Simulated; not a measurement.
# The two refractive indices of WS₂

Tungstenite (WS₂) in the hexagonal space group P6₃/mmc; a = 3.153 Å and c = 12.323 Å. The program computed the response with PBEsol, for independent particles, on a mesh of 12 × 12 × 3 k-points with the bands interpolated in between.

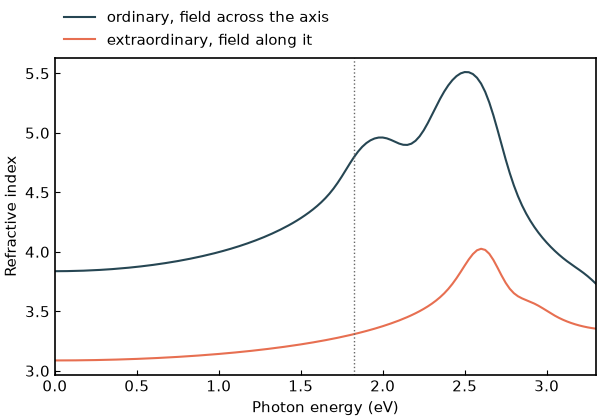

| photon energy (eV) | ordinary | extraordinary | difference |
| --- | --- | --- | --- |
| 0 | 3.837 | 3.087 | −0.750 |
| 1 | 3.998 | 3.142 | −0.856 |

In this calculation the crystal is optically negative below the gap: light polarised along the optic axis sees the lower index, and the difference far below the gap is −0.750. At 1.7 eV, just below the smallest vertical gap of 1.82 eV, it is −1.261. The dotted line marks that gap. Local fields are left out. They act differently on the two directions and can change the difference.

The smallest gap of all, 0.93 eV, is indirect; the weak absorption that sets in there needs phonons and is missing here. PBEsol as a rule gives too small a gap, while the missing spin–orbit coupling, sizeable for W, as a rule widens it.

Measured cost: 37 s on 4 threads of Intel Xeon Platinum 8124M at 3.00GHz (Skylake/Cascade Lake), shared host (SCF, optical response and bands, PBEsol, WS2, 6 atoms, k-mesh 8×8×2, cutoff 420 eV, dense mesh 12×12×3).
